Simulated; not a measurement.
**C₆H₁₁NSi: a spread of methods and bases**

How do the results and run time of C₆H₁₁NSi respond when the settings are drawn wide?

Method: the settings change from run to run; program: unnamed code, Gaussian basis.

**1. The geometry**

The structure was relaxed beforehand with PBE0-D4 in a triple-zeta def2 set.

SMILES `C=C[Si](N)(C=C)C=C`, 19 atoms, charge 0, spin multiplicity 1.

Atoms are counted from 1 here; the program's logs count them from 0.

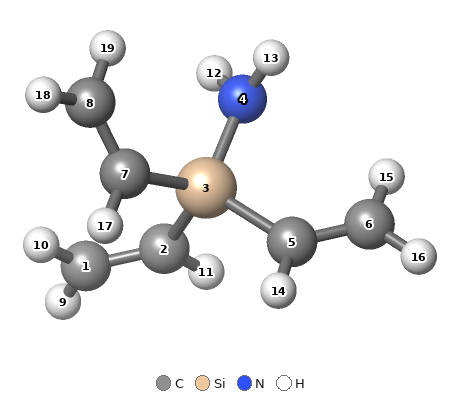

The geometry (carbon grey, silicon light orange, nitrogen blue, hydrogen white); atoms are numbered from 1 in the order of the file.

Coordinates:

```xyz
19
C6H11NSi
C    -1.9475   -0.1032   -1.9227
C    -1.6438    0.4221   -0.7385
Si   -0.0467    0.0871    0.1626
N    -0.4442   -0.7918    1.5842
C     0.7722    1.6812    0.6738
C     0.7123    2.1739    1.9083
C     1.1174   -0.8071   -0.9925
C     1.4692   -2.0798   -0.8316
H    -2.8854    0.1082   -2.4300
H    -1.2644   -0.7737   -2.4376
H    -2.3669    1.0909   -0.2720
H    -1.2043   -1.4506    1.5756
H     0.2580   -1.0406    2.2615
H     1.3307    2.2444   -0.0739
H     0.1665    1.6585    2.6939
H     1.1969    3.1061    2.1872
H     1.5441   -0.2664   -1.8382
H     2.1545   -2.5886   -1.5047
H     1.0813   -2.6706   -0.0053
```

**2. BHLYP/cc-pVDZ**

Set apart from the defaults: multiplicity 3, coordinates scaled by 1.25, D4 dispersion.

in.yaml reads:

```yaml
crystal:
  periodic: [false, false, false]
  atoms:
    - {symbol: C, position_ang: [-2.434333, -0.128966, -2.403403]}
    - {symbol: C, position_ang: [-2.054700, 0.527672, -0.923175]}
    - {symbol: Si, position_ang: [-0.058422, 0.108826, 0.203202]}
    - {symbol: N, position_ang: [-0.555213, -0.989698, 1.980216]}
    - {symbol: C, position_ang: [0.965308, 2.101477, 0.842237]}
    - {symbol: C, position_ang: [0.890377, 2.717432, 2.385366]}
    - {symbol: C, position_ang: [1.396766, -1.008865, -1.240574]}
    - {symbol: C, position_ang: [1.836493, -2.599793, -1.039554]}
    - {symbol: H, position_ang: [-3.606730, 0.135232, -3.037500]}
    - {symbol: H, position_ang: [-1.580551, -0.967138, -3.047020]}
    - {symbol: H, position_ang: [-2.958567, 1.363576, -0.339968]}
    - {symbol: H, position_ang: [-1.505372, -1.813286, 1.969545]}
    - {symbol: H, position_ang: [0.322441, -1.300708, 2.826818]}
    - {symbol: H, position_ang: [1.663372, 2.805456, -0.092333]}
    - {symbol: H, position_ang: [0.208122, 2.073183, 3.367336]}
    - {symbol: H, position_ang: [1.496131, 3.882589, 2.734031]}
    - {symbol: H, position_ang: [1.930101, -0.333042, -2.297754]}
    - {symbol: H, position_ang: [2.693146, -3.235780, -1.880829]}
    - {symbol: H, position_ang: [1.351632, -3.338203, -0.006666]}
basis:
  gaussian: {orbitals: cc-pVDZ}
magnetization: {spin_polarized: true, initial_magnetization: 2}
hamiltonian: {xc: {name: BHLYP}, dispersion: d4}
```

On the command line:

```sh
$ dft run in.yaml --threads 4 --pin off --events-out ev --progress --plain --max-ram 66560MiB --backend cpu
```

Log:

```text
Functional definition: BHLYP
  name "BHLYP"
  cite "Becke, J. Chem. Phys. 98, 1372 (1993) doi:10.1063/1.464304"
  cite "Becke, Phys. Rev. A 38, 3098 (1988) doi:10.1103/PhysRevA.38.3098"
  cite "Lee, Yang & Parr, Phys. Rev. B 37, 785 (1988) doi:10.1103/PhysRevB.37.785"
  parameter a = 0.5
  exchange = (1 - a)*b88_x + a*exact_x
  correlation = lyp_c
1609 factors; integrals over basis functions are off by at most 1.5e-3 eV
mean field evaluation 1: about -15732.5509 eV, gradient 3.5e1 eV
mean field evaluation 2: about -15712.7287 eV, gradient 6.5e1 eV
mean field evaluation 4: about -15738.7992 eV, gradient 5.3e0 eV
mean field evaluation 8: about -15739.1535 eV, gradient 9.6e-1 eV
mean field evaluation 16: about -15741.1102 eV, gradient 1.1e0 eV
mean field evaluation 32: about -15733.1595 eV, gradient 3.5e1 eV
mean field evaluation 64: about -15741.1422 eV, gradient 1.2e0 eV
mean field evaluation 96: about -15741.2557 eV, gradient 3.8e-1 eV
mean field evaluation 128: about -15739.1467 eV, gradient 9.4e0 eV
mean field evaluation 160: about -15741.2703 eV, gradient 4.5e-2 eV
mean field evaluation 192: about -15734.6095 eV, gradient 1.0e1 eV
mean field evaluation 224: about -15741.2720 eV, gradient 2.3e-5 eV
mean field -15741.28046593 eV, -578.4813872997 hartree, gradient 7.7e-5 eV, S^2 2.833274; 10 other end points of the search recorded, 0 dependent functions left out
reference -15741.28071454 eV, -578.4813964360 hartree; 35, 33 occupied and 136, 138 virtual orbitals, 1609 factors
Total energy: -15741.79505174 eV, -578.5002979796 hartree
```

It took 55 s on 4 threads of AMD EPYC 7R13, shared host.

⟨S²⟩ 2.833. The spin excess of 0.83 shows a contaminated determinant.

**3. BHLYP/ANO-RCC-VTZP**

This run has multiplicity 3, restricted open-shell orbitals, D3(BJ) dispersion.

in.yaml reads:

```yaml
crystal:
  periodic: [false, false, false]
  atoms:
    - {symbol: C, position_ang: [-1.947466, -0.103173, -1.922722]}
    - {symbol: C, position_ang: [-1.643760, 0.422138, -0.738540]}
    - {symbol: Si, position_ang: [-0.046738, 0.087060, 0.162561]}
    - {symbol: N, position_ang: [-0.444171, -0.791758, 1.584173]}
    - {symbol: C, position_ang: [0.772246, 1.681181, 0.673790]}
    - {symbol: C, position_ang: [0.712302, 2.173945, 1.908292]}
    - {symbol: C, position_ang: [1.117413, -0.807092, -0.992459]}
    - {symbol: C, position_ang: [1.469194, -2.079834, -0.831644]}
    - {symbol: H, position_ang: [-2.885384, 0.108186, -2.430000]}
    - {symbol: H, position_ang: [-1.264441, -0.773710, -2.437616]}
    - {symbol: H, position_ang: [-2.366853, 1.090861, -0.271974]}
    - {symbol: H, position_ang: [-1.204297, -1.450629, 1.575636]}
    - {symbol: H, position_ang: [0.257952, -1.040567, 2.261455]}
    - {symbol: H, position_ang: [1.330697, 2.244364, -0.073867]}
    - {symbol: H, position_ang: [0.166497, 1.658546, 2.693868]}
    - {symbol: H, position_ang: [1.196905, 3.106071, 2.187225]}
    - {symbol: H, position_ang: [1.544081, -0.266434, -1.838203]}
    - {symbol: H, position_ang: [2.154517, -2.588624, -1.504663]}
    - {symbol: H, position_ang: [1.081306, -2.670562, -0.005333]}
basis:
  gaussian: {orbitals: ANO-RCC-VTZP}
magnetization: {spin_polarized: false, initial_magnetization: 2}
hamiltonian: {xc: {name: BHLYP}, dispersion: d3bj}
```

On the command line:

```sh
$ dft run in.yaml --threads 4 --pin off --events-out ev --progress --plain --max-ram 66560MiB --backend cuda --devices 0, --max-vram 37GiB
```

Log:

```text
Functional definition: BHLYP
  name "BHLYP"
  cite "Becke, J. Chem. Phys. 98, 1372 (1993) doi:10.1063/1.464304"
  cite "Becke, Phys. Rev. A 38, 3098 (1988) doi:10.1103/PhysRevA.38.3098"
  cite "Lee, Yang & Parr, Phys. Rev. B 37, 785 (1988) doi:10.1103/PhysRevB.37.785"
  parameter a = 0.5
  exchange = (1 - a)*b88_x + a*exact_x
  correlation = lyp_c
2824 factors; their error is unknown
mean field evaluation 1: about -15767.6467 eV, gradient 7.6e1 eV
mean field evaluation 2: about -15764.9530 eV, gradient 7.5e1 eV
mean field evaluation 4: about -15780.6656 eV, gradient 1.7e1 eV
mean field evaluation 8: about -15782.7221 eV, gradient 1.2e0 eV
mean field evaluation 16: about -15782.8904 eV, gradient 2.4e-2 eV
mean field evaluation 32: about -15781.3314 eV, gradient 4.4e0 eV
mean field -15782.89043839 eV, -580.0105255836 hartree, gradient 6.0e-5 eV, S^2 2.000000; 2 other end points of the search recorded, 0 dependent functions left out
reference -15782.89072771 eV, -580.0105362157 hartree; 35, 33 occupied and 363, 365 virtual orbitals, 2824 factors
Total energy: -15783.60972295 eV, -580.0369588034 hartree
Relativity: scalar
```

It took 8.5 s on 1 × H100 (card shared with other runs) with 4 threads of AMD EPYC 7R13, shared host; peak host memory 1.2 GiB.

**4. B2GP-PLYP/cc-pVDZ**

Options: high accuracy.

Changes to in.yaml since step 3:

```diff
@@ -23,4 +23,4 @@
 basis:
-  gaussian: {orbitals: ANO-RCC-VTZP}
-magnetization: {spin_polarized: false, initial_magnetization: 2}
-hamiltonian: {xc: {name: BHLYP}, dispersion: d3bj}
+  gaussian: {orbitals: cc-pVDZ}
+hamiltonian: {xc: {name: B2GP-PLYP}}
+accuracy: high
```

On the command line:

```sh
$ dft run in.yaml --threads 4 --pin off --events-out ev --progress --plain --max-ram 66560MiB --backend cpu
```

Log, cut to the lines that bear on the results:

```text
Functional definition: B2GP-PLYP
  name "B2GP-PLYP"
  cite "Karton, Tarnopolsky, Lamère, Schatz & Martin, J. Phys. Chem. A 112, 12868 (2008) doi:10.1021/jp801805p"
  cite "Becke, Phys. Rev. A 38, 3098 (1988) doi:10.1103/PhysRevA.38.3098"
  cite "Lee, Yang & Parr, Phys. Rev. B 37, 785 (1988) doi:10.1103/PhysRevB.37.785"
[...]
4167 factors; integrals over basis functions are off by at most 4.0e-8 eV
[...]
mean field -15740.70460452 eV, -578.4602247832 hartree, gradient 3.2e-8 eV, S^2 0.000000; 0 other end points of the search recorded, 0 dependent functions left out
12 core orbitals not correlated: weight in the atoms' cores, before any rotation towards them, 1.000 or more for the frozen orbitals, at most 0.000 for the correlated occupied ones
reference -15740.70463184 eV, -578.4602257873 hartree; 22, 22 occupied and 137, 137 virtual orbitals, 4167 factors
second order -33.60847554 eV of doubles, -0.00000000 eV of singles
Total energy: -15752.80368303 eV, -578.9048577176 hartree
```

It took 13 s on 4 threads of AMD EPYC 7R13, shared host; peak memory 1.1 GiB.

**5. wB97X-V/pcseg-2**

Changes to in.yaml since step 4:

```diff
@@ -23,4 +23,4 @@
 basis:
-  gaussian: {orbitals: cc-pVDZ}
-hamiltonian: {xc: {name: B2GP-PLYP}}
-accuracy: high
+  gaussian: {orbitals: pcseg-2}
+hamiltonian: {xc: {name: wB97X-V}}
+output: {forces: true}
```

On the command line:

```sh
$ dft run in.yaml --threads 4 --pin off --events-out ev --progress --plain --max-ram 66560MiB --backend cuda --devices 0, --max-vram 37GiB
```

Log, cut to the lines that bear on the results:

```text
Functional definition: wB97X-V
  name "wB97X-V"
  cite "Mardirossian & Head-Gordon, Phys. Chem. Chem. Phys. 16, 9904 (2014) doi:10.1039/C3CP54374A"
  cite "Becke, J. Chem. Phys. 107, 8554 (1997) doi:10.1063/1.475007"
  cite "Vydrov & Van Voorhis, J. Chem. Phys. 133, 244103 (2010) doi:10.1063/1.3521275"
[...]
      + integral(e_c_pw_opposite_spin*poly(b97_u_opposite, cos0, cos1)) + vv10(b, c)
1942 factors; their error is unknown
540 factors; integrals over basis functions are off by at most 1.1e-5 eV
[...]
mean field -15768.23141508 eV, -579.4718164130 hartree, gradient 5.6e-5 eV, S^2 0.000000; 0 other end points of the search recorded, 0 dependent functions left out
[...]
reference -15768.23141184 eV, -579.4718162938 hartree; 34, 34 occupied and 364, 364 virtual orbitals, 1942 factors
Total energy: -15768.23141184 eV, -579.4718162938 hartree
[...]
Atom 9 at    -1.264441    -0.773710    -2.437616 Å, force     0.004414    -0.009758    -0.013108 eV/Å
Atom 10 at    -2.366853     1.090861    -0.271974 Å, force    -0.026189     0.004441    -0.006592 eV/Å
Atom 11 at    -1.204297    -1.450629     1.575636 Å, force    -0.032450    -0.028342     0.028550 eV/Å
Atom 12 at     0.257952    -1.040567     2.261455 Å, force     0.001914    -0.014805     0.045869 eV/Å
Atom 13 at     1.330697     2.244364    -0.073867 Å, force     0.016962     0.024911    -0.001187 eV/Å
Atom 14 at     0.166497     1.658546     2.693868 Å, force    -0.004686    -0.002006     0.013923 eV/Å
Atom 15 at     1.196905     3.106071     2.187225 Å, force     0.001889     0.004053    -0.005196 eV/Å
Atom 16 at     1.544081    -0.266434    -1.838203 Å, force     0.011207    -0.002482    -0.017207 eV/Å
Atom 17 at     2.154517    -2.588624    -1.504663 Å, force     0.002474     0.003901    -0.005358 eV/Å
Atom 18 at     1.081306    -2.670562    -0.005333 Å, force     0.001364    -0.016038     0.003778 eV/Å
Dipole moment:     0.006736    -0.170100     0.037967 e Å
```

Run time: 6 s. Hardware: 1 × H100 (card shared with other runs) with 4 threads of AMD EPYC 7R13, shared host; peak host memory 1 GiB.

Largest force 0.078 eV/Å, dipole 0.84 D.

**6. HSE06/6-31++G****

Options: D4 dispersion.

Changes to in.yaml since step 5:

```diff
@@ -23,4 +23,3 @@
 basis:
-  gaussian: {orbitals: pcseg-2}
-hamiltonian: {xc: {name: wB97X-V}}
-output: {forces: true}
+  gaussian: {orbitals: "6-31++G**"}
+hamiltonian: {xc: {name: HSE06}, dispersion: d4}
```

On the command line:

```sh
$ dft run in.yaml --threads 4 --pin off --events-out ev --progress --plain --max-ram 66560MiB --backend cpu
```

Log, cut to the lines that bear on the results:

```text
Functional definition: HSE06
  name "HSE06"
  cite "Heyd, Scuseria & Ernzerhof, J. Chem. Phys. 118, 8207 (2003) doi:10.1063/1.1564060"
  cite "Krukau, Vydrov, Izmaylov & Scuseria, J. Chem. Phys. 125, 224106 (2006) doi:10.1063/1.2404663"
  cite "Heyd & Scuseria, J. Chem. Phys. 120, 7274 (2004) doi:10.1063/1.1668634"
  cite "Ernzerhof & Perdew, J. Chem. Phys. 109, 3313 (1998) doi:10.1063/1.476928"
  cite "Perdew, Burke & Ernzerhof, Phys. Rev. Lett. 77, 3865 (1996) doi:10.1103/PhysRevLett.77.3865"
  parent pbe
[...]
  # The whole range is PBE's own exchange, as in plane waves. The composition of these papers is wPBEh.
[...]
2339 factors; their error is unknown
218 factors; integrals over basis functions are off by at most 5.3e-7 eV
[...]
mean field -15754.90541661 eV, -578.9820950018 hartree, gradient 7.7e-5 eV, S^2 0.000000; 0 other end points of the search recorded, 0 dependent functions left out
reference -15754.90553468 eV, -578.9820993408 hartree; 34, 34 occupied and 188, 188 virtual orbitals, 2339 factors
Total energy: -15755.32139882 eV, -578.9973820663 hartree
```

It took 4.4 s on 4 threads of AMD EPYC 7R13, shared host.

**7. r2SCAN50/aug-pcseg-2**

This run has atoms shaken by 0.08 Å, D3(BJ) with three-body dispersion, the search for lower states set to off.

in.yaml reads:

```yaml
crystal:
  periodic: [false, false, false]
  atoms:
    - {symbol: C, position_ang: [-2.086757, -0.178384, -1.932658]}
    - {symbol: C, position_ang: [-1.774064, 0.545331, -0.645654]}
    - {symbol: Si, position_ang: [-0.109788, 0.143814, 0.236526]}
    - {symbol: N, position_ang: [-0.523264, -0.671472, 1.543748]}
    - {symbol: C, position_ang: [0.879497, 1.776071, 0.747500]}
    - {symbol: C, position_ang: [0.765646, 2.167093, 1.889522]}
    - {symbol: C, position_ang: [1.077922, -0.932456, -1.086913]}
    - {symbol: C, position_ang: [1.422157, -2.050539, -0.675886]}
    - {symbol: H, position_ang: [-3.000442, 0.081819, -2.474330]}
    - {symbol: H, position_ang: [-1.308757, -0.824789, -2.457282]}
    - {symbol: H, position_ang: [-2.310902, 1.122647, -0.288895]}
    - {symbol: H, position_ang: [-1.339612, -1.432751, 1.697306]}
    - {symbol: H, position_ang: [0.374254, -1.178590, 2.206198]}
    - {symbol: H, position_ang: [1.363406, 2.121383, -0.139639]}
    - {symbol: H, position_ang: [0.208054, 1.567827, 2.601710]}
    - {symbol: H, position_ang: [1.180748, 2.981539, 2.052568]}
    - {symbol: H, position_ang: [1.525802, -0.297178, -1.914464]}
    - {symbol: H, position_ang: [2.133549, -2.618372, -1.308104]}
    - {symbol: H, position_ang: [1.019804, -2.513829, 0.006987]}
basis:
  gaussian: {orbitals: aug-pcseg-2}
hamiltonian: {xc: {name: r2SCAN50}, dispersion: d3bjatm}
scf: {lower_state_search: off}
```

On the command line:

```sh
$ dft run in.yaml --threads 4 --pin off --events-out ev --progress --plain --max-ram 66560MiB --backend cuda --devices 0, --max-vram 37GiB
```

Log, cut to the lines that bear on the results:

```text
Functional definition: r2SCAN50
  name "r2SCAN50"
  cite "Bursch, Neugebauer, Ehlert & Grimme, J. Chem. Phys. 156, 134105 (2022) doi:10.1063/5.0086040"
  cite "Furness, Kaplan, Ning, Perdew & Sun, J. Phys. Chem. Lett. 11, 8208 (2020) doi:10.1021/acs.jpclett.0c02405"
  cite "Furness, Kaplan, Ning, Perdew & Sun, J. Phys. Chem. Lett. 11, 9248 (2020) doi:10.1021/acs.jpclett.0c03077"
  parent r2scan
[...]
2678 factors; their error is unknown
[...]
mean field -15757.80166331 eV, -579.0885301051 hartree, gradient 3.8e-6 eV, S^2 0.000000; 0 other end points of the search recorded, 0 dependent functions left out
reference -15757.80168292 eV, -579.0885308256 hartree; 34, 34 occupied and 591, 591 virtual orbitals, 2678 factors
Total energy: -15758.00657323 eV, -579.0960604058 hartree
Checks for a lower state left out: stability, starts, cluster_reference, orbital_swaps, neighbouring_geometries, increment
```

Wall time 8.5 s (1 × H100 (card shared with other runs) with 4 threads of AMD EPYC 7R13, shared host); peak host memory 1.2 GiB.

**8. r2SCANh/def2-TZVPP**

This run has atoms shaken by 0.03 Å, finite nuclei, the search for lower states set to off.

in.yaml reads:

```yaml
crystal:
  periodic: [false, false, false]
  atoms:
    - {symbol: C, position_ang: [-1.962597, -0.120543, -1.937275]}
    - {symbol: C, position_ang: [-1.640439, 0.409926, -0.769039]}
    - {symbol: Si, position_ang: [-0.028656, 0.059517, 0.174707]}
    - {symbol: N, position_ang: [-0.441827, -0.798491, 1.621677]}
    - {symbol: C, position_ang: [0.825820, 1.633239, 0.721434]}
    - {symbol: C, position_ang: [0.714516, 2.142147, 1.932269]}
    - {symbol: C, position_ang: [1.121566, -0.780054, -1.024496]}
    - {symbol: C, position_ang: [1.459672, -2.082286, -0.808035]}
    - {symbol: H, position_ang: [-2.888681, 0.135575, -2.440056]}
    - {symbol: H, position_ang: [-1.262880, -0.745936, -2.453630]}
    - {symbol: H, position_ang: [-2.333604, 1.058601, -0.288742]}
    - {symbol: H, position_ang: [-1.156112, -1.451364, 1.633563]}
    - {symbol: H, position_ang: [0.294197, -1.030487, 2.257028]}
    - {symbol: H, position_ang: [1.322816, 2.208501, -0.074771]}
    - {symbol: H, position_ang: [0.215543, 1.609206, 2.710081]}
    - {symbol: H, position_ang: [1.204140, 3.132320, 2.173382]}
    - {symbol: H, position_ang: [1.572425, -0.269011, -1.801412]}
    - {symbol: H, position_ang: [2.191275, -2.557581, -1.531202]}
    - {symbol: H, position_ang: [1.066384, -2.676210, 0.038065]}
basis:
  gaussian: {orbitals: def2-TZVPP, nuclear_model: gaussian}
hamiltonian: {xc: {name: r2SCANh}}
scf: {lower_state_search: off}
output: {forces: true}
```

The command is unchanged.

Log, cut to the lines that bear on the results:

```text
Functional definition: r2SCANh
  name "r2SCANh"
  cite "Bursch, Neugebauer, Ehlert & Grimme, J. Chem. Phys. 156, 134105 (2022) doi:10.1063/5.0086040"
  cite "Furness, Kaplan, Ning, Perdew & Sun, J. Phys. Chem. Lett. 11, 8208 (2020) doi:10.1021/acs.jpclett.0c02405"
  cite "Furness, Kaplan, Ning, Perdew & Sun, J. Phys. Chem. Lett. 11, 9248 (2020) doi:10.1021/acs.jpclett.0c03077"
  parent r2scan
[...]
2172 factors; their error is unknown
[...]
mean field -15765.52382023 eV, -579.3723141374 hartree, gradient 7.1e-6 eV, S^2 0.000000; 0 other end points of the search recorded, 0 dependent functions left out
[...]
reference -15765.52383496 eV, -579.3723146788 hartree; 34, 34 occupied and 379, 379 virtual orbitals, 2172 factors
Total energy: -15765.52383496 eV, -579.3723146788 hartree
Atom 0 at    -1.962597    -0.120543    -1.937275 Å, force    -0.075614     0.430235    -0.172613 eV/Å
[...]
Atom 11 at    -1.156112    -1.451364     1.633563 Å, force    -1.394616    -1.319743     0.020956 eV/Å
Atom 12 at     0.294197    -1.030487     2.257028 Å, force     0.157914    -0.113706     0.263624 eV/Å
Atom 13 at     1.322816     2.208501    -0.074771 Å, force    -0.022333    -0.130732     0.449997 eV/Å
Atom 14 at     0.215543     1.609206     2.710081 Å, force    -0.320194    -0.134259     0.511244 eV/Å
Atom 15 at     1.204140     3.132320     2.173382 Å, force    -0.701093    -1.199101    -0.046576 eV/Å
Atom 16 at     1.572425    -0.269011    -1.801412 Å, force     0.828965     0.937977    -1.650161 eV/Å
Atom 17 at     2.191275    -2.557581    -1.531202 Å, force    -0.935079     0.237041     1.137556 eV/Å
Atom 18 at     1.066384    -2.676210     0.038065 Å, force     0.257297     0.389158    -0.671636 eV/Å
Dipole moment:     0.018558    -0.161576     0.045504 e Å
Checks for a lower state left out: stability, starts, cluster_reference, orbital_swaps, neighbouring_geometries, increment
```

It took 5.5 s on 1 × H100 (card shared with other runs) with 4 threads of AMD EPYC 7R13, shared host; peak host memory 0.97 GiB.

Largest force 3.880 eV/Å, dipole 0.81 D.

(Continued in part 2 of 2.)
